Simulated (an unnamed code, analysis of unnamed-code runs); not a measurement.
# Al_i (4-fold void) (+2) in a 56-atom cell of Al2ZnS4 (Fd-3m), part 2 of 2

One charge state (+2) of a self-interstitial in Al2ZnS4 (Fd-3m), run in a cell of 56 host atoms with 1 Al put in.

unnamed code; plane-wave PAW DFT, PBEsol; relaxation and single points of a defect supercell at fixed charge in a uniform background.

So far: Starting point; Relaxing the atoms, PBEsol.

## (3) Single point

Level of this step: plane-wave PAW DFT, PBEsol; single point of a charged defect supercell on the structure relaxed with PBEsol; PAW set soft_1 (unnamed code).

Defect states can disperse in a cell of this size, so the energy is taken again at a 2×2×2 shifted mesh, on the relaxed structure. This run also reports how far each state near the gap is spread, and the spin density at the nuclei.

The sampling is now a 2×2×2 shifted mesh.

Contents of qp2_M1.point/input.yaml:

```yaml
crystal:
  checkpoint: "../qp2_M1.relax_smeared.run"
  host: checkpoint
total_charge: 2
basis:
  ecutwfc: 420
  xc_grid: 2
hamiltonian:
  xc: pbesol
  pseudopotentials: { kind: paw, paw: { folder: soft_1 }, xc_functional: pbe }
kpoints:
  mp_grid: { grid: [2, 2, 2], shift: [0.5, 0.5, 0.5] }
magnetization:
  spin_polarized: true
  initial_magnetization: 1
  spin_locking: { lock_magnetization: hard }
scf:
  occupations: { method: fermi_dirac, width: 0.01 }
  max_iter: 80
output:
  forces: true
  eigenvalues: true
  charged_corrections:
    epsilon: 6.54
    static_epsilon: 11.03
    defect_position: [0.413281, 0.125, 0.336719]
  eigenstates: { localisation: true }
  populations: true
  efg: {}
checkpoint:
  read: "../qp2_M1.relax_smeared.run"
  write: "../qp2_M1.point.run"
  compress: false
  write_wavefunctions: false
  write_every: 100000
```

Run with:

```bash
$ dft run input.yaml --threads 4 --pin off --max-ram 7536MiB --backend cpu --events-out ev --progress --plain --runs-dir out
```

Numbers of over 12 decimals in the logs are rounded to 6 here.

The log of the run:

```text
[...]
crystal.checkpoint: the structure is that of <dir>, a `relax` run, at its step 6: its result, under pbesol at a charge of 2 e; 57 atoms read, 0 with a starting moment; crystal.structure_sha256 for this input is
[...]
Crystal: 57 atoms, lattice volume = 992.076 Å³
Basis set: ecut = 420 eV, 19381 PW (Γ), exchange–correlation on 144×144×144 points (8 copies of the dense FFT grid, shifted against one another)
Bands: 226, of which v1, the nominal top of the filled ones, is band 169 counted from 1 (168 counted from 0)
Symmetry: 1 space group operations
[...]
k-points: 4 of 8 (time reversal used)
[...]
Starting moments: Σ|m| = 1 μB on 57 of 57 sites; this step starts from the density that it was given
[...]
SCF iter   9: F=-63554.425051 eV  HF=-63554.425051 eV  |F-HF|=1.54e-9  |Δ(HF+E_count)|=   9.34e-8  Δρ=8.28e-7 (↑8.10e-7 ↓8.28e-7)  dr2=2.04e-8  dr2_m=8.38e-11  M=1.000 μB ∫|m|=1.046 μB  ethr=2.97e-11  ⟨swp⟩=4.0  Hψ=5232  notcnv=0
SCF 1 converged in 9 iterations: F = -63554.425051 eV  dr2 = 2.04e-8
[...]
SCF converged after 9 iterations
Stability checked in part: among states of this total moment the steps that led to this state did not find it unstable. No probe was made; neither looks for a lower state of another moment (fixed_total_moment; see scf.lower_state_search)
Magnetization: 1.0000 μB (169.0000 up, 168.0000 down)
Absolute magnetization: 1.0478 μB (∫|ρ↑−ρ↓|, with the PAW one-centre terms)
[...]
Per-site moments (μB) at R_I (Å): [(0.00404904, 0.977897), (0.00404185, 0.977825), (0.00122443, 0.977329), [... 54 left out ...]
Free energy (F): -63554.425051 eV
[...]
Internal energy: -63554.425051 eV  (E = F + TS)
E sigma→0 (E₀):  -63554.425051 eV
Fermi energy:    8.305283 (↑ 8.651160, ↓ 7.337136) eV
[...]
--- Forces (eV/Å), atoms counted from 1 ---
  atom   1  Al    -0.00008946    -0.06668398    -0.06728308
  atom   2  Al    -0.00037387     0.06568912     0.06771063
  [... 8 atoms left out ...]
  atom  11  Al    -0.06788522    -0.00079849     0.06723977
  [... 5 atoms left out ...]
  atom  17  Zn     0.00985764    -0.00752592     0.00625720
  [... 5 atoms left out ...]
  atom  23  Zn    -0.00701227     0.00695084    -0.00945139
  [... 1 atom left out ...]
  atom  25  S      0.01098352    -0.00952542    -0.21474091
  [... 4 atoms left out ...]
  atom  30  S     -0.01089184    -0.21645508    -0.01134442
  [... 2 atoms left out ...]
  atom  33  S      0.00988658     0.21431058     0.00989485
  [... 3 atoms left out ...]
  atom  37  S     -0.01028457     0.01112271     0.21289991
  [... 9 atoms left out ...]
  atom  47  S      0.21395914     0.00994826    -0.01156486
  [... 5 atoms left out ...]
  atom  53  S     -0.21555774    -0.01170879     0.01027937
  [... 3 atoms left out ...]
  atom  57  Al    -0.00059749     0.00165458     0.00194738
  max |Σ_I F_I| component: 1.66e-6 eV/Å
--- PAW observables at the nuclei: V_zz in 10²¹ V/m², potentials from the cell's mean, atoms counted from 1 ---
  [... 20 lines on atoms farther from the defect left out ...]
  atom  11  Al V_zz =    -0.713846   η = 0.4654   by run symmetry: allowed
            electrostatic potential = -1227.784654 V   contact ρ = 10084.224603 e/Å³   contact ρ_s (e/Å³): all electrons +0.190570, valence +0.193050
  [... 10 lines on atoms farther from the defect left out ...]
  atom  17  Zn V_zz =    -7.077158   η = 0.0091   by run symmetry: allowed
[...]
atom  23  Zn V_zz =    -7.076376   η = 0.0094   by run symmetry: allowed
[...]
atom  25  S  V_zz =    +6.079409   η = 0.5120   by run symmetry: allowed
[...]
atom  30  S  V_zz =    +6.082915   η = 0.5114   by run symmetry: allowed
[...]
atom  33  S  V_zz =    +6.080604   η = 0.5128   by run symmetry: allowed
[...]
atom  37  S  V_zz =    +6.084779   η = 0.5121   by run symmetry: allowed
[...]
atom  47  S  V_zz =    +6.082352   η = 0.5121   by run symmetry: allowed
[...]
atom  53  S  V_zz =    +6.082761   η = 0.5126   by run symmetry: allowed
[...]
atom  57  Al V_zz =    -0.401612   η = 0.0101   by run symmetry: allowed
[...]
--- Charged-cell corrections in eV (Makov–Payne, q = +2.000 e, ε = 6.540 of the electrons, 11.030 with the ions) ---
[...]
E_corr1          = +1.252739  (monopole, q²α_M/2εL)
  F Makov-Payne    = n/a  (the rows are of the electrons' constant alone; dft place-levels tells what screens the charge)
[...]
--- Band table (eV; the first three rows and the last of 8) ---
[...]
[... further k-points left out ...]
--- Löwdin populations: 57 sites ---
  site symbol       q [e]    m [muB]
     0     Al      2.5278     0.0111
     1     Al      2.5276     0.0110
  [... 8 atoms left out ...]
    10     Al      2.5275     0.0110
  [... 5 atoms left out ...]
    16     Zn     10.6699     0.0199
  [... 5 atoms left out ...]
    22     Zn     10.6699     0.0198
  [... 1 atom left out ...]
    24      S      6.3556     0.0055
  [... 4 atoms left out ...]
    29      S      6.3558     0.0055
  [... 2 atoms left out ...]
    32      S      6.3558     0.0055
  [... 3 atoms left out ...]
    36      S      6.3559     0.0054
  [... 9 atoms left out ...]
    46      S      6.3557     0.0055
  [... 5 atoms left out ...]
    52      S      6.3559     0.0054
  [... 3 atoms left out ...]
    56     Al      2.8101     0.3215
  spilling = 0.010033 (of n_electrons = 337.000000)
```

Run time: 3 min. Hardware: 4 threads of Arm Neoverse V1, shared host; peak memory 4.5 GiB.

The column dr2 measures how far the density is from self-consistency, as an energy; F and HF (Harris–Foulkes) agree once it is small.

Under PBEsol at a 2×2×2 shifted mesh the largest force component on this structure is 0.22 eV/Å, so it isn't at rest in these settings.

From eigenstates.tsv, first k-point; energies on the run's zero. The participation number counts the atoms that a state is spread over, of 57; bands count from 0.

| spin | band | energy (eV) | occupation | participation | largest share on | share |
| --- | --- | --- | --- | --- | --- | --- |
| down | 162 | 5.885 | 1.00 | 27.3 | S28 | 0.07 |
| down | 163 | 6.119 | 1.00 | 33.6 | S40 | 0.05 |
| down | 164 | 6.167 | 1.00 | 26.7 | S35 | 0.09 |
| down | 165 | 6.167 | 1.00 | 34.7 | S34 | 0.05 |
| down | 166 | 6.265 | 1.00 | 40.6 | S56 | 0.04 |
| down | 167 | 6.317 | 1.00 | 41.3 | S32 | 0.04 |
| down | 168 | 8.421 | 0.00 | 18.3 | Al57 | 0.18 |
| down | 169 | 9.069 | 0.00 | 42.3 | Al11 | 0.05 |
| down | 170 | 9.361 | 0.00 | 41.3 | Al2 | 0.04 |
| down | 171 | 9.486 | 0.00 | 30.0 | Al57 | 0.11 |
| down | 172 | 9.841 | 0.00 | 43.9 | Zn17 | 0.06 |
| up | 163 | 6.111 | 1.00 | 33.3 | S40 | 0.05 |
| up | 164 | 6.158 | 1.00 | 32.9 | S28 | 0.06 |
| up | 165 | 6.158 | 1.00 | 28.4 | S32 | 0.07 |
| up | 166 | 6.257 | 1.00 | 40.4 | S38 | 0.04 |
| up | 167 | 6.306 | 1.00 | 41.1 | S32 | 0.04 |
| up | 168 | 8.253 | 1.00 | 16.8 | Al57 | 0.19 |
| up | 169 | 9.049 | 0.00 | 41.3 | Al11 | 0.05 |
| up | 170 | 9.346 | 0.00 | 41.6 | Al14 | 0.04 |
| up | 171 | 9.386 | 0.00 | 28.7 | Al57 | 0.11 |
| up | 172 | 9.781 | 0.00 | 24.4 | Al5 | 0.10 |
| up | 173 | 9.812 | 0.00 | 42.5 | Zn17 | 0.06 |

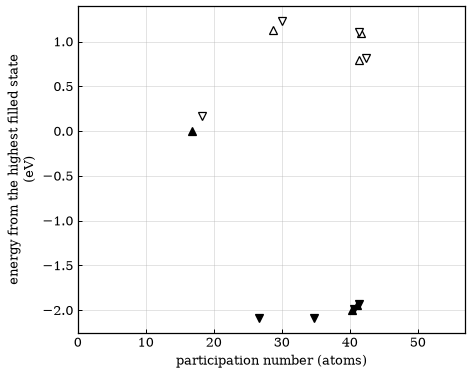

States next to the filling edge at the first k-point: energy against spread. Filled marks are occupied, open marks empty; triangles up and down are the spins.

Under PBEsol at the first k-point of a 2×2×2 shifted mesh, the highest filled state is spin up, spread over 17 of 57 atoms, and the lowest empty one, 0.17 eV above it, is spin down, spread over 18 of 57 atoms.

Löwdin populations of the atoms near the centre, and their excess over far atoms of the same element, which can also hold differences between inequivalent host sites (the log counts sites from 0):

| atom | distance from the centre (Å) | electrons | excess |
| --- | --- | --- | --- |
| Al57 | 0.53 | 2.810 | 0.265 |
| S25 | 2.13 | 6.356 | -0.056 |
| S47 | 2.13 | 6.356 | -0.056 |
| S33 | 2.54 | 6.356 | -0.056 |
| S30 | 2.54 | 6.356 | -0.056 |
| Zn17 | 2.60 | 10.670 | -0.016 |
| Zn23 | 2.60 | 10.670 | -0.016 |
| S53 | 2.89 | 6.356 | -0.056 |

The largest moments in the atoms' spheres: Al57 0.16, Al6 0.03, Al7 0.03, Al5 0.03, S30 0.01, S25 0.01 μB.

Contact couplings A = (2/3) μ0 ge μB gN μN ρs / (2S h), for each element's most abundant magnetic isotope:

| atom | isotope | distance from the centre (Å) | contact spin density (e/Å³) | A (MHz) |
| --- | --- | --- | --- | --- |
| Al57 | 27Al | 0.53 | 8.80 | 1520.5 |
| Al7 | 27Al | 4.63 | 1.28 | 221.6 |
| Al6 | 27Al | 5.01 | 1.28 | 221.6 |
| Al5 | 27Al | 4.63 | 1.28 | 221.5 |
| Al8 | 27Al | 8.21 | 0.313 | 54.0 |
| Zn17 | 67Zn | 2.60 | 1.02 | 42.4 |
| Zn23 | 67Zn | 2.60 | 1.02 | 42.3 |
| Al14 | 27Al | 3.88 | 0.191 | 32.9 |
| Al1 | 27Al | 3.88 | 0.191 | 32.9 |
| Al11 | 27Al | 3.05 | 0.191 | 32.9 |

From the caveats of place-levels on the PBEsol run of this state at a 2×2×2 shifted mesh, each cut to its opening words:

- charge +2 (1 μB): it parts from the run at its places by a charge that spreads by about 2.9 Å along one vector (1.7 Å or more is wide), by its potential at epsilon 6.54, taken [...]
- charge +2 (1 μB): the host's ions (past the first shell or, of a walk that freed a part, those that it held) aren't shown at rest: they stand up to 0.214 Å off their sites, 0.96 [...]
- charge +2 (1 μB): its sublattices stand up to 0.0444 Å off the host's, which by the two runs' forces adds about +0.02 eV to its energy against the host's, and moves the band [...]
- charge +2 (1 μB): its displacements don't fall off away from the defect: farther atoms stand 0.072 Å off the host's places

## (4) Results

```
charge                                                                 : +2
total moment                                                           : 1.00 μB, locked in the input
energy gained in the first finished relaxation of this state as set up : 2.35 eV, from the start as set up
largest displacement from the places given at the start                : 0.53 Å
neighbours of Al57                                                     : S 2.48, S 2.48, S 2.48, S 2.48, S 2.48, S 2.48, Zn 2.54, Zn 2.54 Å
correction by place-levels, image charge and alignment (PBEsol)        : 1.03 eV
highest filled state at the first k-point                              : spin up, spread over 17 of 57 atoms
lowest empty state at the first k-point                                : 0.17 eV above it, spin down, spread over 18 of 57 atoms
```

At charge +2 the cell relaxes by 2.35 eV from its start (a figure that depends in part on that start) in its first finished relaxation; after the last one (PBEsol) atoms stand up to 0.53 Å from the places given at the start; at the first k-point the highest filled state is spread over 17 of 57 atoms and the lowest empty one lies 0.17 eV above it. place-levels (PBEsol) holds charge +2 at 1 μB, and puts (+2/+1) at 1.44 eV above the valence top, with a gap of 2.37 eV. The energy fell by 2.353 eV from the randomly displaced start; against the sites as typed, Al57 ends farthest off, by 0.53 Å, once the mean shift is taken out. Against a neutral run at the same places, place-levels reads the difference in charge as wide (2.91 Å where it is widest against the cell, wide from 1.73 Å); the carrier so read can be that of either run. Limits: PBEsol makes the gap too small and tends to spread out bound carriers; force components of up to 0.22 eV/Å remain in a run at the final settings.

[Logs are printed without paths, hosts, clocks, repeated set-up lines and the standing remarks that a program may print on its own settings, such as how far it seeks lower states.]

[Hosts, paths, dates, database ids (printed as entryN), source tags and the programs' standing remarks are cut or masked in the printed files.]

[A defect's name tells the site on which it was built; relaxed atoms can leave that site.]

[For some hosts the program warned that the k-mesh of the response run may be too coarse for force constants and the static dielectric constant; such warnings are not shown here.]
